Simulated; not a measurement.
# HS₂ (doublet): PBE, BLYP, r2SCAN, B97M-V, PBE0, B3LYP, wB97M-V, B2PLYP over vertical spin and charge gaps, def2-QZVPP

How well do these functionals follow the top wave-function level for HS₂ (doublet) over vertical spin and charge gaps?

Method: def2-QZVPP, all electrons in the functionals, frozen cores in the correlation of double hybrids and RPA; program: unnamed code, Gaussian basis.

The runs, in order: PBE, BLYP, r2SCAN, B97M-V, PBE0, B3LYP, wB97M-V, B2PLYP, at charge 0, doublet; charge 0, quartet; charge 1, singlet; charge 1, triplet.

2 further runs of the same task are left out: 2 set aside as unsound or not needed.

## 1. The geometry

The geometry is a PBE0/def2-TZVP stationary point (not a proven minimum).

3 atoms, charge 0, spin multiplicity 2.

Atoms are counted from 1 here; the program's logs count them from 0.

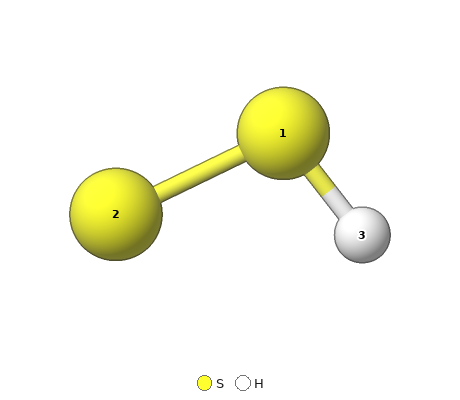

The structure; sulfur yellow, hydrogen white; atoms are numbered from 1 in the order of the file.

Coordinates:

```xyz
3
charge 0, multiplicity 2
S     0.0000   -0.0713    0.9567
S     0.0000    0.0324   -0.9978
H     0.0000    1.2375    1.3095
```

No dispersion term is added; B97M-V, wB97M-V hold VV10 nonlocal correlation. B3LYP takes the VWN-RPA correlation.

The geometry shown and the zero of energy belong to the point charge 0, doublet. The yardstick, UCCSD(T), and other wave-function levels (R restricted, U unrestricted, valence and pair active spaces) come from earlier runs.

## 2. PBE, charge 0, doublet

File in.yaml:

```yaml
crystal:
  periodic: [false, false, false]
  atoms:
    - {symbol: S, position_ang: [0.000000, -0.071294, 0.956654]}
    - {symbol: S, position_ang: [0.000000, 0.032394, -0.997818]}
    - {symbol: H, position_ang: [0.000000, 1.237507, 1.309550]}
basis:
  gaussian: {orbitals: "def2-QZVPP.json"}
magnetization: {spin_polarized: true, initial_magnetization: 1}
hamiltonian: {xc: {name: PBE}}
output: {orbitals: {seedname: orbitals}}
```

Command:

```bash
$ dft run in.yaml --threads 1 --pin off --events-out ev --progress --plain --max-ram 2393MiB
```

What it wrote, cut to the lines that bear on the results:

```text
Functional definition: PBE
  name "PBE"
  cite "Perdew, Burke & Ernzerhof, Phys. Rev. Lett. 77, 3865 (1996) doi:10.1103/PhysRevLett.77.3865"
  parent pbe
[...]
714 factors; their error is unknown
[...]
mean field -21678.76426960 eV, -796.6798925136 hartree, gradient 1.8e-5 eV, S^2 0.753283; 3 other end points of the search recorded, 0 dependent functions left out
reference -21678.76430018 eV, -796.6798936374 hartree; 17, 16 occupied and 153, 154 virtual orbitals, 714 factors
Total energy: -21678.76430018 eV, -796.6798936374 hartree
```

It took 7.5 s on 1 thread of Arm Neoverse V1, shared host; peak memory 0.27 GiB.

From the report: ⟨S²⟩ of the determinant 0.753 (pure doublet: 0.75).

## 3. PBE, charge 0, quartet

Changes to in.yaml since step 2:

```diff
@@ -8,3 +8,3 @@
   gaussian: {orbitals: "def2-QZVPP.json"}
-magnetization: {spin_polarized: true, initial_magnetization: 1}
+magnetization: {spin_polarized: true, initial_magnetization: 3}
 hamiltonian: {xc: {name: PBE}}
```

Same command.

What it wrote, cut to the lines that bear on the results:

```text
Functional definition: PBE
  name "PBE"
  cite "Perdew, Burke & Ernzerhof, Phys. Rev. Lett. 77, 3865 (1996) doi:10.1103/PhysRevLett.77.3865"
  parent pbe
[...]
714 factors; their error is unknown
[...]
mean field -21674.70332990 eV, -796.5306557324 hartree, gradient 4.8e-5 eV, S^2 3.754686; 3 other end points of the search recorded, 0 dependent functions left out
reference -21674.70336130 eV, -796.5306568861 hartree; 18, 15 occupied and 152, 155 virtual orbitals, 714 factors
Total energy: -21674.70336130 eV, -796.5306568861 hartree
```

Wall time 7.5 s (1 thread of Arm Neoverse V1, shared host); peak memory 0.26 GiB.

From the report: ⟨S²⟩ of the determinant 3.755 (pure quartet: 3.75).

From charge 0, doublet: +4.061 eV.

## 4. PBE, charge 1, singlet

Changes to in.yaml since step 3:

```diff
@@ -8,3 +8,4 @@
   gaussian: {orbitals: "def2-QZVPP.json"}
-magnetization: {spin_polarized: true, initial_magnetization: 3}
+total_charge: 1
+magnetization: {spin_polarized: true, initial_magnetization: 0}
 hamiltonian: {xc: {name: PBE}}
```

Launched as before.

What it wrote, cut to the lines that bear on the results:

```text
Functional definition: PBE
  name "PBE"
  cite "Perdew, Burke & Ernzerhof, Phys. Rev. Lett. 77, 3865 (1996) doi:10.1103/PhysRevLett.77.3865"
  parent pbe
[...]
714 factors; their error is unknown
[...]
mean field -21669.49241354 eV, -796.3391580881 hartree, gradient 3.1e-5 eV, S^2 0.462144; 12 other end points of the search recorded, 0 dependent functions left out
reference -21669.49244744 eV, -796.3391593338 hartree; 16, 16 occupied and 154, 154 virtual orbitals, 714 factors
Total energy: -21669.49244744 eV, -796.3391593338 hartree
```

Run time: 18 s. Hardware: 1 thread of Arm Neoverse V1, shared host; peak memory 0.31 GiB.

From the report: ⟨S²⟩ of the determinant 0.462 (pure singlet: 0.00).

From charge 0, doublet: +9.272 eV.

## 5. PBE, charge 1, triplet

Changes to in.yaml since step 4:

```diff
@@ -9,3 +9,3 @@
 total_charge: 1
-magnetization: {spin_polarized: true, initial_magnetization: 0}
+magnetization: {spin_polarized: true, initial_magnetization: 2}
 hamiltonian: {xc: {name: PBE}}
```

Same command.

What it wrote, cut to the lines that bear on the results:

```text
Functional definition: PBE
  name "PBE"
  cite "Perdew, Burke & Ernzerhof, Phys. Rev. Lett. 77, 3865 (1996) doi:10.1103/PhysRevLett.77.3865"
  parent pbe
[...]
714 factors; their error is unknown
[...]
mean field -21669.27758269 eV, -796.3312632001 hartree, gradient 6.6e-5 eV, S^2 2.005497; 0 other end points of the search recorded, 0 dependent functions left out
reference -21669.27761754 eV, -796.3312644806 hartree; 17, 15 occupied and 153, 155 virtual orbitals, 714 factors
Total energy: -21669.27761754 eV, -796.3312644806 hartree
```

Run time: 3.4 s. Hardware: 1 thread of Arm Neoverse V1, shared host.

From the report: ⟨S²⟩ of the determinant 2.005 (pure triplet: 2.00).

From charge 0, doublet: +9.487 eV.

## 6. BLYP, charge 0, doublet

File in.yaml:

```yaml
crystal:
  periodic: [false, false, false]
  atoms:
    - {symbol: S, position_ang: [0.000000, -0.071294, 0.956654]}
    - {symbol: S, position_ang: [0.000000, 0.032394, -0.997818]}
    - {symbol: H, position_ang: [0.000000, 1.237507, 1.309550]}
basis:
  gaussian: {orbitals: "def2-QZVPP.json"}
magnetization: {spin_polarized: true, initial_magnetization: 1}
hamiltonian: {xc: {name: BLYP}}
```

Same command.

What it wrote, cut to the lines that bear on the results:

```text
Functional definition: BLYP
  name "BLYP"
  cite "Becke, Phys. Rev. A 38, 3098 (1988) doi:10.1103/PhysRevA.38.3098"
  cite "Lee, Yang & Parr, Phys. Rev. B 37, 785 (1988) doi:10.1103/PhysRevB.37.785"
[...]
714 factors; their error is unknown
[...]
mean field -21688.10477188 eV, -797.0231496411 hartree, gradient 2.1e-5 eV, S^2 0.752977; 3 other end points of the search recorded, 0 dependent functions left out
reference -21688.10502357 eV, -797.0231588906 hartree; 17, 16 occupied and 153, 154 virtual orbitals, 714 factors
Total energy: -21688.10502357 eV, -797.0231588906 hartree
```

It took 7.5 s on 1 thread of Arm Neoverse V1, shared host; peak memory 0.27 GiB.

From the report: ⟨S²⟩ of the determinant 0.753 (pure doublet: 0.75).

## 7. BLYP, charge 0, quartet

Changes to in.yaml since step 6:

```diff
@@ -8,3 +8,3 @@
   gaussian: {orbitals: "def2-QZVPP.json"}
-magnetization: {spin_polarized: true, initial_magnetization: 1}
+magnetization: {spin_polarized: true, initial_magnetization: 3}
 hamiltonian: {xc: {name: BLYP}}
```

Launched as before.

What it wrote, cut to the lines that bear on the results:

```text
Functional definition: BLYP
  name "BLYP"
  cite "Becke, Phys. Rev. A 38, 3098 (1988) doi:10.1103/PhysRevA.38.3098"
  cite "Lee, Yang & Parr, Phys. Rev. B 37, 785 (1988) doi:10.1103/PhysRevB.37.785"
[...]
714 factors; their error is unknown
[...]
mean field -21683.99634980 eV, -796.8721679145 hartree, gradient 4.4e-5 eV, S^2 3.754369; 3 other end points of the search recorded, 0 dependent functions left out
reference -21683.99659781 eV, -796.8721770287 hartree; 18, 15 occupied and 152, 155 virtual orbitals, 714 factors
Total energy: -21683.99659781 eV, -796.8721770287 hartree
```

Wall time 7.5 s (1 thread of Arm Neoverse V1, shared host); peak memory 0.28 GiB.

From the report: ⟨S²⟩ of the determinant 3.754 (pure quartet: 3.75).

From charge 0, doublet: +4.108 eV.

## 8. BLYP, charge 1, singlet

Changes to in.yaml since step 7:

```diff
@@ -8,3 +8,4 @@
   gaussian: {orbitals: "def2-QZVPP.json"}
-magnetization: {spin_polarized: true, initial_magnetization: 3}
+total_charge: 1
+magnetization: {spin_polarized: true, initial_magnetization: 0}
 hamiltonian: {xc: {name: BLYP}}
```

The command is unchanged.

What it wrote, cut to the lines that bear on the results:

```text
Functional definition: BLYP
  name "BLYP"
  cite "Becke, Phys. Rev. A 38, 3098 (1988) doi:10.1103/PhysRevA.38.3098"
  cite "Lee, Yang & Parr, Phys. Rev. B 37, 785 (1988) doi:10.1103/PhysRevB.37.785"
[...]
714 factors; their error is unknown
[...]
mean field -21679.00609691 eV, -796.6887795033 hartree, gradient 2.1e-5 eV, S^2 0.420380; 11 other end points of the search recorded, 0 dependent functions left out
reference -21679.00636085 eV, -796.6887892028 hartree; 16, 16 occupied and 154, 154 virtual orbitals, 714 factors
Total energy: -21679.00636085 eV, -796.6887892028 hartree
```

Wall time 18 s (1 thread of Arm Neoverse V1, shared host); peak memory 0.29 GiB.

From the report: ⟨S²⟩ of the determinant 0.420 (pure singlet: 0.00).

From charge 0, doublet: +9.099 eV.

## 9. BLYP, charge 1, triplet

Changes to in.yaml since step 8:

```diff
@@ -9,3 +9,3 @@
 total_charge: 1
-magnetization: {spin_polarized: true, initial_magnetization: 0}
+magnetization: {spin_polarized: true, initial_magnetization: 2}
 hamiltonian: {xc: {name: BLYP}}
```

Same command.

What it wrote, cut to the lines that bear on the results:

```text
Functional definition: BLYP
  name "BLYP"
  cite "Becke, Phys. Rev. A 38, 3098 (1988) doi:10.1103/PhysRevA.38.3098"
  cite "Lee, Yang & Parr, Phys. Rev. B 37, 785 (1988) doi:10.1103/PhysRevB.37.785"
[...]
714 factors; their error is unknown
[...]
mean field -21678.74197953 eV, -796.6790733687 hartree, gradient 2.0e-5 eV, S^2 2.004985; 0 other end points of the search recorded, 0 dependent functions left out
reference -21678.74224563 eV, -796.6790831477 hartree; 17, 15 occupied and 153, 155 virtual orbitals, 714 factors
Total energy: -21678.74224563 eV, -796.6790831477 hartree
```

It took 3.5 s on 1 thread of Arm Neoverse V1, shared host.

From the report: ⟨S²⟩ of the determinant 2.005 (pure triplet: 2.00).

From charge 0, doublet: +9.363 eV.

## 10. r2SCAN, charge 0, doublet

Changes to in.yaml since step 9:

```diff
@@ -8,4 +8,3 @@
   gaussian: {orbitals: "def2-QZVPP.json"}
-total_charge: 1
-magnetization: {spin_polarized: true, initial_magnetization: 2}
-hamiltonian: {xc: {name: BLYP}}
+magnetization: {spin_polarized: true, initial_magnetization: 1}
+hamiltonian: {xc: {name: r2SCAN}}
```

The command is unchanged.

What it wrote, cut to the lines that bear on the results:

```text
Functional definition: r2SCAN
  name "r2SCAN"
  cite "Furness, Kaplan, Ning, Perdew & Sun, J. Phys. Chem. Lett. 11, 8208 (2020) doi:10.1021/acs.jpclett.0c02405"
  cite "Furness, Kaplan, Ning, Perdew & Sun, J. Phys. Chem. Lett. 11, 9248 (2020) doi:10.1021/acs.jpclett.0c03077"
  parent r2scan
[...]
714 factors; their error is unknown
[...]
mean field -21686.46125235 eV, -796.9627514124 hartree, gradient 2.9e-5 eV, S^2 0.757534; 4 other end points of the search recorded, 0 dependent functions left out
reference -21686.46126419 eV, -796.9627518477 hartree; 17, 16 occupied and 153, 154 virtual orbitals, 714 factors
Total energy: -21686.46126419 eV, -796.9627518477 hartree
```

Run time: 18 s. Hardware: 1 thread of Arm Neoverse V1, shared host; peak memory 0.31 GiB.

From the report: ⟨S²⟩ of the determinant 0.758 (pure doublet: 0.75).

## 11. r2SCAN, charge 0, quartet

Changes to in.yaml since step 10:

```diff
@@ -8,3 +8,3 @@
   gaussian: {orbitals: "def2-QZVPP.json"}
-magnetization: {spin_polarized: true, initial_magnetization: 1}
+magnetization: {spin_polarized: true, initial_magnetization: 3}
 hamiltonian: {xc: {name: r2SCAN}}
```

The command is unchanged.

What it wrote, cut to the lines that bear on the results:

```text
Functional definition: r2SCAN
  name "r2SCAN"
  cite "Furness, Kaplan, Ning, Perdew & Sun, J. Phys. Chem. Lett. 11, 8208 (2020) doi:10.1021/acs.jpclett.0c02405"
  cite "Furness, Kaplan, Ning, Perdew & Sun, J. Phys. Chem. Lett. 11, 9248 (2020) doi:10.1021/acs.jpclett.0c03077"
  parent r2scan
[...]
714 factors; their error is unknown
[...]
mean field -21682.39403773 eV, -796.8132840322 hartree, gradient 5.7e-5 eV, S^2 3.760577; 1 other end points of the search recorded, 0 dependent functions left out
reference -21682.39404965 eV, -796.8132844702 hartree; 18, 15 occupied and 152, 155 virtual orbitals, 714 factors
Total energy: -21682.39404965 eV, -796.8132844702 hartree
```

It took 13 s on 1 thread of Arm Neoverse V1, shared host.

From the report: ⟨S²⟩ of the determinant 3.761 (pure quartet: 3.75).

From charge 0, doublet: +4.067 eV.

## 12. r2SCAN, charge 1, singlet

Changes to in.yaml since step 11:

```diff
@@ -8,3 +8,4 @@
   gaussian: {orbitals: "def2-QZVPP.json"}
-magnetization: {spin_polarized: true, initial_magnetization: 3}
+total_charge: 1
+magnetization: {spin_polarized: true, initial_magnetization: 0}
 hamiltonian: {xc: {name: r2SCAN}}
```

The command is unchanged.

What it wrote, cut to the lines that bear on the results:

```text
Functional definition: r2SCAN
  name "r2SCAN"
  cite "Furness, Kaplan, Ning, Perdew & Sun, J. Phys. Chem. Lett. 11, 8208 (2020) doi:10.1021/acs.jpclett.0c02405"
  cite "Furness, Kaplan, Ning, Perdew & Sun, J. Phys. Chem. Lett. 11, 9248 (2020) doi:10.1021/acs.jpclett.0c03077"
  parent r2scan
[...]
714 factors; their error is unknown
[...]
mean field -21677.03910436 eV, -796.6164938605 hartree, gradient 1.8e-5 eV, S^2 0.601291; 11 other end points of the search recorded, 0 dependent functions left out
reference -21677.03911702 eV, -796.6164943255 hartree; 16, 16 occupied and 154, 154 virtual orbitals, 714 factors
Total energy: -21677.03911702 eV, -796.6164943255 hartree
```

Run time: 44 s. Hardware: 1 thread of Arm Neoverse V1, shared host; peak memory 0.37 GiB.

From the report: ⟨S²⟩ of the determinant 0.601 (pure singlet: 0.00). The determinant is far from a pure spin state, so its energy mixes those of several spin states (harmless only where they are near-degenerate, as at dissociation).

From charge 0, doublet: +9.422 eV.

## 13. r2SCAN, charge 1, triplet

Changes to in.yaml since step 12:

```diff
@@ -9,3 +9,3 @@
 total_charge: 1
-magnetization: {spin_polarized: true, initial_magnetization: 0}
+magnetization: {spin_polarized: true, initial_magnetization: 2}
 hamiltonian: {xc: {name: r2SCAN}}
```

Same command.

What it wrote, cut to the lines that bear on the results:

```text
Functional definition: r2SCAN
  name "r2SCAN"
  cite "Furness, Kaplan, Ning, Perdew & Sun, J. Phys. Chem. Lett. 11, 8208 (2020) doi:10.1021/acs.jpclett.0c02405"
  cite "Furness, Kaplan, Ning, Perdew & Sun, J. Phys. Chem. Lett. 11, 9248 (2020) doi:10.1021/acs.jpclett.0c03077"
  parent r2scan
[...]
714 factors; their error is unknown
[...]
mean field -21676.97473328 eV, -796.6141282668 hartree, gradient 3.8e-5 eV, S^2 2.012981; 0 other end points of the search recorded, 0 dependent functions left out
reference -21676.97474605 eV, -796.6141287361 hartree; 17, 15 occupied and 153, 155 virtual orbitals, 714 factors
Total energy: -21676.97474605 eV, -796.6141287361 hartree
```

Wall time 9 s (1 thread of Arm Neoverse V1, shared host).

From the report: ⟨S²⟩ of the determinant 2.013 (pure triplet: 2.00).

From charge 0, doublet: +9.487 eV.

(Continued in part 2 of 3.)
